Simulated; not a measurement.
# Charge state −1 of H_i (antibonding, by N) in GaN (F-43m)

One charge state (−1) of a hydrogen interstitial in GaN (F-43m), run in a cell of 54 host atoms with 1 H put in.

Program: an electronic-structure code. Level of theory: plane-wave PAW DFT, r2SCAN; relaxation and single points of a defect supercell at fixed charge in a uniform background. Results are calculated unless marked as measured.

**1. Starting point**

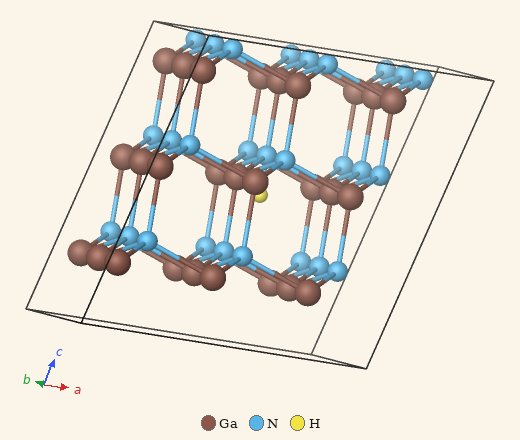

The starting structure, seen from a free direction (gallium brown, nitrogen blue, hydrogen yellow).

The cell holds 55 atoms: 27 Ga, 27 N and 1 H. Cell: a = 9.828 Å, b = 9.828 Å, c = 9.828 Å, α = 60.0°, β = 60.0°, γ = 60.0°. It derives from GaN (space group F-43m). Nearest the centre at fractional (0.461, 0.461, 0.285): H55 at 0.00 Å, N28 at 1.06 Å, Ga27 at 1.93 Å, Ga33 at 1.93 Å, Ga45 at 1.93 Å, N26 at 2.49 Å, N32 at 2.49 Å, N44 at 2.49 Å. The cell carries charge −1.

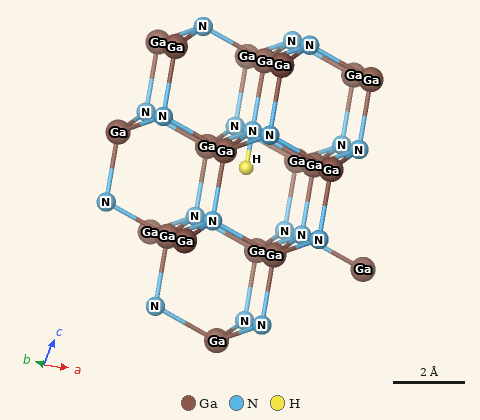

The atoms within 5 Å of the centre.

As a file:

```xyz
55
Lattice="0.0000 6.9497 6.9497 6.9497 0.0000 6.9497 6.9497 6.9497 0.0000" Properties=species:S:1:pos:R:3 pbc="T T T"
Ga    0.0000    0.0000    0.0000
N     1.1583    1.1583    1.1583
Ga    2.3166    2.3166    0.0000
N     3.4749    3.4749    1.1583
Ga    4.6331    4.6331    0.0000
N     5.7914    5.7914    1.1583
Ga    2.3166    0.0000    2.3166
N     3.4749    1.1583    3.4749
Ga    4.6331    2.3166    2.3166
N     5.7914    3.4749    3.4749
Ga    6.9497    4.6331    2.3166
N     8.1080    5.7914    3.4749
Ga    4.6331    0.0000    4.6331
N     5.7914    1.1583    5.7914
Ga    6.9497    2.3166    4.6331
N     8.1080    3.4749    5.7914
Ga    9.2663    4.6331    4.6331
N    10.4246    5.7914    5.7914
Ga    0.0000    2.3166    2.3166
N     1.1583    3.4749    3.4749
Ga    2.3166    4.6331    2.3166
N     3.4749    5.7914    3.4749
Ga    4.6331    6.9497    2.3166
N     5.7914    8.1080    3.4749
Ga    2.3166    2.3166    4.6331
N     3.4749    3.4749    5.7914
Ga    4.6331    4.6331    4.6331
N     5.7914    5.7914    5.7914
Ga    6.9497    6.9497    4.6331
N     8.1080    8.1080    5.7914
Ga    4.6331    2.3166    6.9497
N     5.7914    3.4749    8.1080
Ga    6.9497    4.6331    6.9497
N     8.1080    5.7914    8.1080
Ga    9.2663    6.9497    6.9497
N    10.4246    8.1080    8.1080
Ga    0.0000    4.6331    4.6331
N     1.1583    5.7914    5.7914
Ga    2.3166    6.9497    4.6331
N     3.4749    8.1080    5.7914
Ga    4.6331    9.2663    4.6331
N     5.7914   10.4246    5.7914
Ga    2.3166    4.6331    6.9497
N     3.4749    5.7914    8.1080
Ga    4.6331    6.9497    6.9497
N     5.7914    8.1080    8.1080
Ga    6.9497    9.2663    6.9497
N     8.1080   10.4246    8.1080
Ga    4.6331    4.6331    9.2663
N     5.7914    5.7914   10.4246
Ga    6.9497    6.9497    9.2663
N     8.1080    8.1080   10.4246
Ga    9.2663    9.2663    9.2663
N    10.4246   10.4246   10.4246
H     5.1792    5.1792    6.4037
```

Screening for the image-charge correction: ε∞ = 6.00, ε0 = 10.56, computed on the host (DFPT, PBEsol, on the r2SCAN cell), and a cell off the functional's own equilibrium shifts the ionic part.

The relaxed host is scaled by +3.0 % along all axes; the dielectric constants are those of the unstrained host.

The cell's shortest repeat is 9.8 Å.

The total moment is held at 2 μB.

**2. Relaxation, r2SCAN**

Each atom starts 0.05 Å or so off its site in a random direction: a symmetric start keeps its symmetry, and would miss off-centre moves and Jahn–Teller distortions. Forces are taken on a 2×2×2 shifted mesh. The cell holds 1 electron more than the neutral one, with a uniform background that keeps it neutral on the whole. The moment is locked at 2 μB to get this spin state; other moments, where tried, are runs of their own.

File qm1_M2.relax/input.yaml:

```yaml
crystal:
  lattice:
    - [0.0, 2.31656985, 2.31656985]
    - [2.31656985, 0.0, 2.31656985]
    - [2.31656985, 2.31656985, 0.0]
  atoms:
    - { symbol: Ga, position: [0.0, 0.0, 0.0] }
    - { symbol: "N", position: [0.25, 0.25, 0.25] }
  supercell: [3, 3, 3]
  defects:
    - { interstitial: { symbol: H, position: [0.460716, 0.460716, 0.284518] } }
total_charge: -1
basis:
  ecutwfc: 500
  xc_grid: 2
hamiltonian:
  xc: r2scan
  pseudopotentials: { kind: paw, paw: { folder: soft_1 } }
kpoints:
  mp_grid: { grid: [2, 2, 2], shift: [0.5, 0.5, 0.5] }
magnetization:
  spin_polarized: true
  initial_magnetization: 2
  spin_locking: { lock_magnetization: hard }
scf:
  occupations: { method: fixed }
  max_iter: 100
output:
  forces: true
  charged_corrections: { epsilon: 6.0, static_epsilon: 10.56 }
relax:
  f_tol: 0.02
  max_steps: 80
  random_displacement: { amplitude: 0.05, seed: 8502 }
checkpoint:
  write: "../qm1_M2.relax.run"
  compress: false
  write_wavefunctions: true
  write_every: 100000
```

The run is started by

```sh
> dft run input.yaml --threads 4 --pin off --max-ram 7536MiB --backend cpu --events-out ev --progress --plain --runs-dir out
```

Numbers of over 12 decimals in the logs are rounded to 6 here.

What it wrote:

```text
[... repeated set-up lines and file paths are left out, and long positions are rounded to six places ...]
Warning: This run holds its total moment fixed (magnetization.spin_locking.lock_magnetization: hard) and mixes its density by anderson or broyden (scf.mixing.algorithm, typed or taken by auto). [...]
Engine: dft, aarch64-unknown-linux-gnu
Pseudopotentials: kind: paw
Pseudopotential: Ga, paw, valence charge 13, recommended cutoff 500 eV (meta_gga), soft_1/Ga.paw
Pseudopotential: N, paw, valence charge 5, recommended cutoff 500 eV (meta_gga), soft_1/N.paw
Pseudopotential: H, paw, valence charge 1, recommended cutoff 500 eV (meta_gga), soft_1/H.paw
Functional definition: r2SCAN
  parameter k0 = 0.174
  parameter k1 = 0.065
  parameter a1 = 4.9479
  exchange = r2scan_x(k0 = k0, k1 = k1, a1 = a1)
  correlation = r2scan_c
Crystal: 55 atoms, lattice volume = 671.321 Å³
Basis set: ecut = 500 eV, 16889 PW (Γ), exchange–correlation on 144×144×144 points (8 copies of the dense FFT grid, shifted against one another)
Bands: 300, of which v1, the nominal top of the filled ones, is band 244 counted from 1 (243 counted from 0)
Symmetry: 1 space group operations
k-points: 4 of 8 (time reversal used)
Non-local potential: Ga, projectors of the file, l = 0: 2, l = 1: 2, l = 2: 3, l = 3: 1
Non-local potential: N, projectors of the file, l = 0: 2, l = 1: 2, l = 2: 1
Non-local potential: H, projectors of the file, l = 0: 2, l = 1: 1
PAW form: soft (Blöchl's): semilocal exchange-correlation on the pseudo side does not see the compensation charge
PAW frozen core: Ga, regenerated for the run's functional (the file was generated under x = pbe(κ = 0.804, μ = 0.219515), c = pbe(β = 0.066725))
PAW frozen core: N, regenerated for the run's functional (the file was generated under x = pbe(κ = 0.804, μ = 0.219515), c = pbe(β = 0.066725))
PAW one-centre angular grid: Ga, 590 points (default); XC on 160 Gauss nodes
PAW one-centre angular grid: N, 302 points (default); XC on 160 Gauss nodes
PAW one-centre angular grid: H, 302 points (default); XC on 160 Gauss nodes
Initial density: superposition of atomic densities (chi_scale 0.1, normalization cell, long waves kept (reshape's long-wave potential 0.04 eV rms))
Starting moments: Σ|m| = 2 μB on 55 of 55 sites
Initial wavefunctions: pseudopotential atomic-orbital guess
Functional: x = r2scan, c = r2scan; τ floored in thin density (d = 2e-4 eV/Å³)
SCF iter   1: F=—  HF=-112768.635446 eV  |F-HF|=—  |Δ(HF+E_count)|=         —  Δρ=5.20e-2 (↑4.77e-2 ↓5.20e-2)  dr2=5.67e1  dr2_τ=1.56e0  dr2_m=1.01e-1  M=2.000 μB ∫|m|=2.074 μB  β_m=1.20  ethr=3.10e-3  ⟨swp⟩=4.8  Hψ=6276  notcnv=0  defer=408
preconditioner: auto → Resta (q_TF=auto, 2.587 Å⁻¹)  ε∞=4.4  [insulator: Δε(μ)=0.345 eV  Ē_g=17.180 eV  n_scr=180 (ndim 8)  ℏωp=31.7 eV  f_vac=0.000  ε∞_Penn≈4.4]
spin=Collinear: Resta preconditioning applied to the charge; magnetization (m = ρ↑ − ρ↓) channel mixes plain (no charge-response kernel on spin).
SCF iter   2: F=—  HF=-112760.017428 eV  |F-HF|=—  |Δ(HF+E_count)|=    8.62e0  Δρ=3.25e-2 (↑3.25e-2 ↓3.15e-2)  dr2=1.96e1  dr2_τ=9.13e-2  dr2_m=5.73e-3  M=2.000 μB ∫|m|=2.123 μB  β_m=1.20  ethr=3.10e-3  ⟨swp⟩=2.1  Hψ=3945  notcnv=0  defer=412  κ⁻¹=1.0e0(r=1)
SCF iter   3: F=—  HF=-112758.924784 eV  |F-HF|=—  |Δ(HF+E_count)|=    1.09e0  Δρ=1.63e-2 (↑1.54e-2 ↓1.63e-2)  dr2=3.57e0  dr2_τ=2.16e-2  dr2_m=4.23e-3  M=2.000 μB ∫|m|=2.143 μB  β_m=1.20  ethr=3.10e-3  ⟨swp⟩=2.0  Hψ=3337  notcnv=0  defer=417  κ⁻¹=7.8e-2(r=2)
SCF iter   4: F=—  HF=-112758.944668 eV  |F-HF|=—  |Δ(HF+E_count)|=   1.99e-2  Δρ=8.68e-3 (↑8.68e-3 ↓8.29e-3)  dr2=1.06e0  dr2_τ=1.01e-2  dr2_m=1.29e-3  M=2.000 μB ∫|m|=2.145 μB  β_m=1.20  ethr=7.32e-4  ⟨swp⟩=2.0  Hψ=2740  notcnv=0  defer=424  κ⁻¹=1.3e-2(r=3)
SCF iter   5: F=—  HF=-112758.907213 eV  |F-HF|=—  |Δ(HF+E_count)|=   3.75e-2  Δρ=2.24e-3 (↑2.24e-3 ↓1.67e-3)  dr2=6.04e-2  dr2_τ=5.24e-4  dr2_m=1.46e-3  M=2.000 μB ∫|m|=2.147 μB  β_m=1.20  ethr=2.17e-4  ⟨swp⟩=2.0  Hψ=3320  notcnv=0  defer=432  κ⁻¹=9.2e-4(r=4)
SCF iter   6: F=—  HF=-112758.932061 eV  |F-HF|=—  |Δ(HF+E_count)|=   2.48e-2  Δρ=1.63e-3 (↑1.39e-3 ↓1.63e-3)  dr2=2.96e-2  dr2_τ=1.81e-4  dr2_m=1.67e-4  M=2.000 μB ∫|m|=2.153 μB  β_m=1.20  ethr=1.24e-5  ⟨swp⟩=2.4  Hψ=3398  notcnv=0  defer=432  κ⁻¹=3.8e-4(r=5)
SCF iter   7: F=—  HF=-112758.953442 eV  |F-HF|=—  |Δ(HF+E_count)|=   2.14e-2  Δρ=6.89e-4 (↑6.89e-4 ↓6.44e-4)  dr2=6.07e-3  dr2_τ=4.20e-5  dr2_m=6.46e-5  M=2.000 μB ∫|m|=2.155 μB  β_m=1.20  ethr=6.06e-6  ⟨swp⟩=2.2  Hψ=3970  notcnv=0  defer=432  κ⁻¹=4.9e-5(r=6)
SCF iter   8: F=—  HF=-112758.955681 eV  |F-HF|=—  |Δ(HF+E_count)|=   2.24e-3  Δρ=1.99e-4 (↑1.79e-4 ↓1.99e-4)  dr2=6.77e-4  dr2_τ=4.87e-6  dr2_m=1.25e-5  M=2.000 μB ∫|m|=2.152 μB  β_m=1.20  ethr=1.24e-6  ⟨swp⟩=2.5  Hψ=4325  notcnv=0  defer=432  κ⁻¹=1.1e-5(r=7)
SCF iter   9: F=—  HF=-112758.955750 eV  |F-HF|=—  |Δ(HF+E_count)|=   6.96e-5  Δρ=9.32e-5 (↑8.15e-5 ↓9.32e-5)  dr2=9.62e-5  dr2_τ=1.60e-6  dr2_m=2.99e-6  M=2.000 μB ∫|m|=2.153 μB  β_m=1.20  ethr=1.39e-7  ⟨swp⟩=2.6  Hψ=3936  notcnv=0  defer=432  κ⁻¹=3.8e-6(r=8)
SCF iter  10: F=—  HF=-112758.955883 eV  |F-HF|=—  |Δ(HF+E_count)|=   1.33e-4  Δρ=5.74e-5 (↑5.74e-5 ↓5.26e-5)  dr2=2.79e-5  dr2_τ=4.41e-7  dr2_m=2.64e-7  M=2.000 μB ∫|m|=2.153 μB  β_m=1.20  ethr=1.97e-8  ⟨swp⟩=3.0  Hψ=4123  notcnv=0  defer=432  κ⁻¹=1.5e-6(r=8)
SCF iter  11: F=—  HF=-112758.955986 eV  |F-HF|=—  |Δ(HF+E_count)|=   1.03e-4  Δρ=2.98e-5 (↑2.83e-5 ↓2.98e-5)  dr2=7.38e-6  dr2_τ=1.09e-7  dr2_m=1.05e-7  M=2.000 μB ∫|m|=2.152 μB  β_m=1.20  ethr=2.05e-9  ⟨swp⟩=4.0  Hψ=7629  notcnv=0  κ⁻¹=1.9e-6(r=8)
SCF iter  12: F=-112758.956020 eV  HF=-112758.956017 eV  |F-HF|=3.47e-6  |Δ(HF+E_count)|=   3.05e-5  Δρ=1.52e-5 (↑1.52e-5 ↓1.51e-5)  dr2=2.78e-6  dr2_τ=2.10e-8  dr2_m=1.56e-8  M=2.000 μB ∫|m|=2.152 μB  ethr=1.51e-9  ⟨swp⟩=4.0  Hψ=6344  notcnv=0
SCF 1 converged in 12 iterations: F = -112758.956020 eV  dr2 = 2.78e-6
  greatest PAW one-centre occupation: 0.995 electrons in one spin orbital (limit 2), on the Ga atom at site 44 (counted from 0), in its partial waves of l = 2
relax step   1: F+E_penalty+E_count = -112758.95602030 eV  Δ(F+E_penalty+E_count) = +0.000e0 eV  max|allowed force component| = 2.451e0 eV/Å  Δτ_max = 0.0000 Å  (12 SCF iters, dr2 threshold 1.00e-5 eV, accepted)
[... the SCF cycles and remarks between the steps are left out from here to the last step ...]
relax step   2: F+E_penalty+E_count = -112760.39236317 eV  Δ(F+E_penalty+E_count) = -1.436e0 eV  max|allowed force component| = 1.283e0 eV/Å  Δτ_max = 0.1276 Å  (9 SCF iters, dr2 threshold 1.00e-4 eV, accepted)
[...]
SCF iter   1: F=—  HF=-112761.515118 eV  |F-HF|=—  |Δ(HF+E_count)|=         —  Δρ=1.01e-4 (↑9.02e-5 ↓1.01e-4)  dr2=9.74e-5  dr2_τ=9.44e-5  dr2_m=1.44e-6  M=2.000 μB ∫|m|=2.174 μB  β_m=1.20  ethr=2.51e-7  ⟨swp⟩=4.0  Hψ=5416  notcnv=0  defer=432
SCF iter   2: F=—  HF=-112761.515223 eV  |F-HF|=—  |Δ(HF+E_count)|=   1.05e-4  Δρ=6.98e-5 (↑6.98e-5 ↓6.76e-5)  dr2=4.78e-5  dr2_τ=3.59e-7  dr2_m=5.51e-8  M=2.000 μB ∫|m|=2.174 μB  β_m=1.20  ethr=2.00e-8  ⟨swp⟩=2.2  Hψ=4567  notcnv=0  defer=398  κ⁻¹=1.0e0(r=1)
SCF iter   3: F=—  HF=-112761.515222 eV  |F-HF|=—  |Δ(HF+E_count)|=   6.50e-7  Δρ=3.94e-5 (↑3.74e-5 ↓3.94e-5)  dr2=1.57e-5  dr2_τ=1.37e-7  dr2_m=3.34e-8  M=2.000 μB ∫|m|=2.174 μB  β_m=1.20  ethr=9.80e-9  ⟨swp⟩=2.0  Hψ=3535  notcnv=0  defer=398  κ⁻¹=8.0e-2(r=2)
SCF iter   4: F=—  HF=-112761.515224 eV  |F-HF|=—  |Δ(HF+E_count)|=   2.04e-6  Δρ=7.78e-6 (↑7.12e-6 ↓7.78e-6)  dr2=1.12e-6  dr2_τ=6.35e-9  dr2_m=1.67e-8  M=2.000 μB ∫|m|=2.174 μB  β_m=1.20  ethr=3.21e-9  ⟨swp⟩=2.0  Hψ=3952  notcnv=0  defer=398  κ⁻¹=3.4e-3(r=3)
SCF iter   5: F=—  HF=-112761.515225 eV  |F-HF|=—  |Δ(HF+E_count)|=   2.67e-7  Δρ=5.42e-6 (↑5.42e-6 ↓4.87e-6)  dr2=5.36e-7  dr2_τ=2.36e-9  dr2_m=3.77e-9  M=2.000 μB ∫|m|=2.174 μB  β_m=1.20  ethr=2.30e-10  ⟨swp⟩=2.0  Hψ=2349  notcnv=0  defer=398  κ⁻¹=1.4e-3(r=4)
SCF iter   6: F=—  HF=-112761.515225 eV  |F-HF|=—  |Δ(HF+E_count)|=   8.72e-8  Δρ=1.88e-6 (↑1.63e-6 ↓1.88e-6)  dr2=6.49e-8  dr2_τ=6.69e-10  dr2_m=9.56e-10  M=2.000 μB ∫|m|=2.174 μB  β_m=1.20  ethr=2.05e-11  ⟨swp⟩=2.2  Hψ=7020  notcnv=0  κ⁻¹=2.9e-4(r=5)
SCF iter   7: F=-112761.515225 eV  HF=-112761.515225 eV  |F-HF|=1.07e-8  |Δ(HF+E_count)|=  1.46e-10  Δρ=6.10e-7 (↑5.94e-7 ↓6.10e-7)  dr2=7.32e-9  dr2_τ=9.21e-11  dr2_m=4.06e-11  M=2.000 μB ∫|m|=2.174 μB  ethr=1.33e-11  ⟨swp⟩=3.0  Hψ=6336  notcnv=0
SCF 10 converged in 7 iterations: F = -112761.515225 eV  dr2 = 7.32e-9
relax step  10: F+E_penalty+E_count = -112761.51522477 eV  Δ(F+E_penalty+E_count) = -1.426e-4 eV  max|allowed force component| = 3.138e-3 eV/Å  Δτ_max = 0.0038 Å  (7 SCF iters, accepted)
NSCF: frozen V_eff on 4 k-points
the band table was solved once a step of the walk had ended and its energy, with any forces and stress, was formed, with the checks that follow a solve (9334 applications of the Hamiltonian). They found nothing against the state; [...]
iter 1 solved again at ethr=1.50e-12 eV; its pass at ethr=3.10e-3 eV (dr2=7.31e-9 eV) is discarded
SCF iter   1: F=—  HF=-112761.515225 eV  |F-HF|=—  |Δ(HF+E_count)|=         —  Δρ=6.10e-7 (↑5.94e-7 ↓6.10e-7)  dr2=7.31e-9  dr2_τ=9.21e-11  dr2_m=3.96e-11  M=2.000 μB ∫|m|=2.174 μB  β_m=1.20  ethr=1.50e-12  ⟨swp⟩=2.0  Hψ=8522  notcnv=0
SCF iter   2: F=-112761.515225 eV  HF=-112761.515225 eV  |F-HF|=6.66e-9  |Δ(HF+E_count)|=   5.84e-9  Δρ=4.50e-7 (↑4.50e-7 ↓4.50e-7)  dr2=4.04e-9  dr2_τ=3.23e-11  dr2_m=2.55e-12  M=2.000 μB ∫|m|=2.174 μB  ethr=1.50e-12  ⟨swp⟩=2.0  Hψ=4384  notcnv=0
SCF 11 converged in 2 iterations: F = -112761.515225 eV  dr2 = 4.04e-9
NSCF: frozen V_eff on 4 k-points
the band table was solved once a step of the walk had ended and its energy, with any forces and stress, was formed, with the checks that follow a solve (7144 applications of the Hamiltonian). They found nothing against the state; [...]
SCF converged after 2 iterations
Stability not checked: this state was not tested for a lower state beside it, because the mixer in use, unlike msr1, does not test its closes by its own steps (another_mixer; see scf.mixing.algorithm and scf.lower_state_search)
Magnetization: 2.0000 μB (245.0000 up, 243.0000 down)
Absolute magnetization: 2.1063 μB (∫|ρ↑−ρ↓|, with the PAW one-centre terms)
Spin contamination: 0.0047 ħ² per cell (⟨S²⟩ above its minimum at these occupations)
Per-site moments (μB) at R_I (Å): [(0.00404039, 0.827378), (0.023719, 0.825420), (0.00390326, 0.825420), [... 52 left out ...]
Free energy (F): -112761.515225 eV
Harris-Foulkes:  -112761.515225 eV  (|F-HF|=6.66e-9)
Internal energy: -112761.515225 eV  (E = F + TS)
E sigma→0 (E₀):  -112761.515225 eV
Fermi energy:    11.017862 (↑ 11.564606, ↓ 8.137393) eV
--- Per-component energies (eV) ---
  E_band       = -953.090433
  E_kinetic    = 6441.537159
  E_local      = -40058.728054  (includes V_loc(G=0)·N_el)
  E_nonlocal   = -1441.581343
  E_hartree    = 24922.387215
  E_xc         = -3119.310899
  E_vxc        = -3770.661078  (∫ρ·V_xc dr)
  E_paw        = -57798.623901  (= ΣΔE_a)
  E_vpaw       = -12175.938443  (= ΣTr[D̂ρ^β])
  E_aug_tail   = 0.000658  (compensation charges beyond the density's cutoff)
  E_vtau       = 207.506253  (kinetic-family band-sum trace: ∫τ·v_τ [+ j·A + Jᵃ·Aᵃ] dr)
  E_ewald      = -41688.765045
  E_core_change = -18.431014  (= ΣΔE_core)
  E_smearing   = -0.000000  (= −TS)
  E_closure    = -0.000000  (closes the sum)
  E_deformation_potential = -16.598182  (in the stress; not in F)
  Σ components = -112761.515225   (vs F -112761.515225, Δ=0.00e0)
--- Forces (eV/Å), atoms counted from 1 ---
  atom   1  Ga     0.00093203     0.00081007    -0.00072531
  atom   2  N      0.00028819     0.00083172    -0.00012166
  [... 23 atoms left out ...]
  atom  26  N      0.00037595     0.00022607    -0.00035293
  atom  27  Ga     0.00012304    -0.00225272     0.00157947
  atom  28  N      0.00302045    -0.00096155    -0.00133077
  [... 2 atoms left out ...]
  atom  31  Ga     0.00157259     0.00260967    -0.00060441
  atom  32  N      0.00058427     0.00019279    -0.00029370
  atom  33  Ga    -0.00193318    -0.00206739     0.00063899
  [... 9 atoms left out ...]
  atom  43  Ga     0.00044105     0.00005405    -0.00100506
  atom  44  N     -0.00008866     0.00079981     0.00008025
  atom  45  Ga    -0.00089398    -0.00088975     0.00204933
  [... 9 atoms left out ...]
  atom  55  H     -0.00225412    -0.00077370     0.00118952
  max |Σ_I F_I| component: 7.23e-3 eV/Å
--- Charged-cell corrections in eV (Makov–Payne, q = -1.000 e, ε = 10.560) ---
  F (periodic)     = -112761.515225  (uncorrected; the corrections below are reported, never added to it)
  E_corr1          = +0.224899  (monopole, q²α_M/2εL)
  F Makov-Payne    = -112761.290326  (F + E_corr1; no measured alignment; for a localised charge, not one spread in a band: unchecked)
  no potential alignment in this run, which stands beside a crystal: run the host's input off dft write-host-input, and read the two finished runs by dft place-levels (neither reads a slab, a wire or a sheet, whose cell leaves a vacuum)
--- Band table (eV; the first three rows and the last of 8) ---
  k-point 0 ↑: bands = ["-8.6692", "-7.7900", "-7.4724", "-7.3624", [... 292 left out ...] "17.8353", "17.9141", "17.9917", "18.1154"]
  k-point 1 ↑: bands = ["-8.6625", "-7.6697", "-7.5584", "-7.4522", [... 292 left out ...] "17.2918", "17.5802", "17.6124", "17.7709"]
  [... further k-points left out ...]
--- Relaxed structure (10 steps of the walk, 10 accepted, 0 SCFs on fresh bases) ---
  F+E_penalty+E_count = -112761.51522477 eV   max|allowed force component| = 3.138e-3 eV/Å
  atoms:
    - { symbol: Ga, position: [-0.000863, -0.001150, 0.003681] }
    - { symbol: N, position: [0.081965, 0.081681, 0.087964] }
    [... 23 atoms left out ...]
    - { symbol: N, position: [0.415950, 0.415656, 0.080958] }
    - { symbol: Ga, position: [0.328822, 0.328504, 0.331438] }
    - { symbol: N, position: [0.443308, 0.443005, 0.336851] }
    [... 2 atoms left out ...]
    - { symbol: Ga, position: [0.331879, 0.667835, -0.000879] }
    - { symbol: N, position: [0.415930, 0.753943, 0.080993] }
    - { symbol: Ga, position: [0.328807, 0.677409, 0.331731] }
    [... 9 atoms left out ...]
    - { symbol: Ga, position: [0.668125, 0.331599, -0.000862] }
    - { symbol: N, position: [0.754247, 0.415635, 0.080986] }
    - { symbol: Ga, position: [0.677685, 0.328517, 0.331719] }
    [... 9 atoms left out ...]
    - { symbol: H, position: [0.485655, 0.485443, 0.209710] }
```

Wall time 25 min (4 threads of Arm Neoverse V1, shared host); peak memory 6.5 GiB.

(Continued in part 2 of 2.)

[Logs are printed without paths, hosts, clocks, repeated set-up lines and the standing remarks that a program may print on its own settings, such as how far it seeks lower states.]

[Hosts, paths, dates, database ids (printed as entryN), source tags and the programs' standing remarks are cut or masked in the printed files.]

[A defect's name tells the site on which it was built; relaxed atoms can leave that site.]

[For some hosts the program warned that the k-mesh of the response run may be too coarse for force constants and the static dielectric constant; such warnings are not shown here.]
